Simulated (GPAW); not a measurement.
Consider KAgF3 (Cmmm).

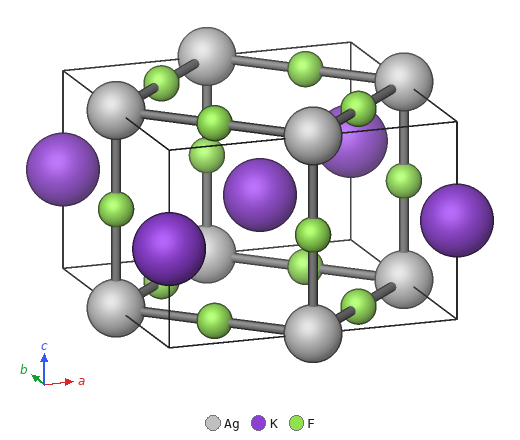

The structure (silver light grey, potassium purple, fluorine green). Some periodic images of atoms are drawn too.

```
Ag K F
1.0
     3.09300   -3.13500    0.00000
     3.09300    3.13500    0.00000
     0.00000    0.00000    4.15000
Ag K F
1 1 3
Direct
  0.50000 0.50000 0.00000
  0.00000 0.00000 0.50000
  0.50000 0.50000 0.50000
  0.00000 0.50000 0.00000
  0.50000 0.00000 0.00000
```

Absorber: atom 3, with 2 Ag at 2.08 Å (linear, site symmetry mmm). Method: GPAW, PBE, excited-electron core hole (neutral cell), 10-atom cell with 6.1 Å between holes, 5×5×5 k points, dipole transitions, Gaussian full width 0.9 eV up to 4 eV, rising linearly to 3.5 eV at 25 eV.

**Question.** What does the F K edge look like?

Main maxima up to 24 eV above the zero (height): 0.1 eV (0.60), 6.3 eV (2.20) and 17.3 eV (1.56). A K edge sees empty p states on the absorber. The total-energy difference is 691.78 eV. One term is added: -9.97 eV, since the hole is spin-paired here and a spin-polarised one costs that much less in the free atom (computed apart). The photon energy is then 681.81 eV. The functional leaves an error of a few eV in such absolute values.

The F K spectrum (energy from the lowest empty level; intensity scaled to a mean of 1 over the first 20 eV; polarised curves are means over the symmetry-equivalent atoms):

| E (eV) | isotropic | ε ∥ x | ε ∥ y | ε ∥ z |
| --- | --- | --- | --- | --- |
| -2.0 | 0.00 | 0.00 | 0.00 | 0.00 |
| -0.5 | 0.20 | 0.00 | 0.00 | 0.61 |
| 1.0 | 0.04 | 0.00 | 0.00 | 0.12 |
| 2.5 | 0.09 | 0.05 | 0.05 | 0.16 |
| 4.0 | 0.56 | 0.24 | 0.24 | 1.20 |
| 5.5 | 1.82 | 1.52 | 1.55 | 2.38 |
| 7.0 | 1.91 | 2.24 | 2.14 | 1.34 |
| 8.5 | 1.50 | 1.01 | 0.99 | 2.50 |
| 10.0 | 1.11 | 1.09 | 1.07 | 1.17 |
| 11.5 | 0.94 | 0.73 | 0.72 | 1.36 |
| 13.0 | 0.63 | 0.35 | 0.37 | 1.19 |
| 14.5 | 0.56 | 0.54 | 0.61 | 0.53 |
| 16.0 | 1.21 | 1.55 | 1.70 | 0.39 |
| 17.5 | 1.55 | 2.06 | 2.04 | 0.54 |
| 19.0 | 1.04 | 1.33 | 1.20 | 0.58 |
| 20.5 | 0.62 | 0.73 | 0.69 | 0.43 |
| 22.0 | 0.70 | 0.79 | 0.78 | 0.53 |
| 23.5 | 1.06 | 1.16 | 1.12 | 0.91 |
| 25.0 | 1.40 | 1.50 | 1.45 | 1.26 |
| 26.5 | 1.48 | 1.55 | 1.57 | 1.32 |
| 28.0 | 1.45 | 1.45 | 1.56 | 1.34 |
| 29.5 | 1.54 | 1.35 | 1.45 | 1.81 |
| 31.0 | 1.62 | 1.21 | 1.25 | 2.41 |

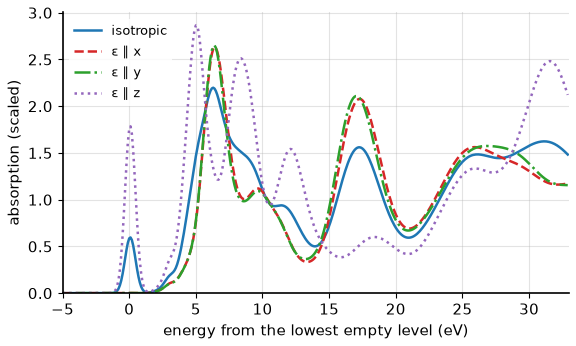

The F K edge.

The primitive cell holds an odd number of electrons, so a spin-paired run has to come out metallic; that is right for a metal, but some such compounds are magnetic or distorted insulators. The crystal has 2 inequivalent F sites and not all are shown here, while a measurement adds them all. The holes are only 6.1 Å apart, so the shape is probably not converged with cell size; no larger cell was run here. The mesh is coarse (0.29 Å⁻¹ between points), so small maxima may be mesh ripples. The structure is a published determination, not relaxed.

What the underlying runs cost (GPAW, PBE, KAgF3, cutoff 500 eV), all on 4 MPI ranks of Arm Neoverse V1, shared host:

| run | atoms | k-mesh | spectrum's k-mesh | empty bands | core hole | wall time |
| --- | --- | --- | --- | --- | --- | --- |
| SCF | 5 | 6×6×6 | – | – | – | 20 s |
| core-level spectrum | 10 | 4×4×4 | 5×5×5 | 99 | XCH | 98 s |

[Banner, clock and machine lines of the logs are left out without a mark of their own.]

[Logs are printed without paths, hosts, clocks, repeated set-up lines and the standing remarks that a program may print on its own settings, such as how far it seeks lower states.]

[Hosts, paths, dates, database ids (printed as entryN), source tags and the programs' standing remarks are cut or masked in the printed files.]

[Lists of maxima count a maximum above −3 eV only where it reaches 4 % of the highest in the window and stands out from its surroundings by 2 % of it (1.5 % where it reaches 55 %); shoulders and weaker maxima are passed over, and of the rest the first, up to two pre-edge ones and the few strongest are named.]
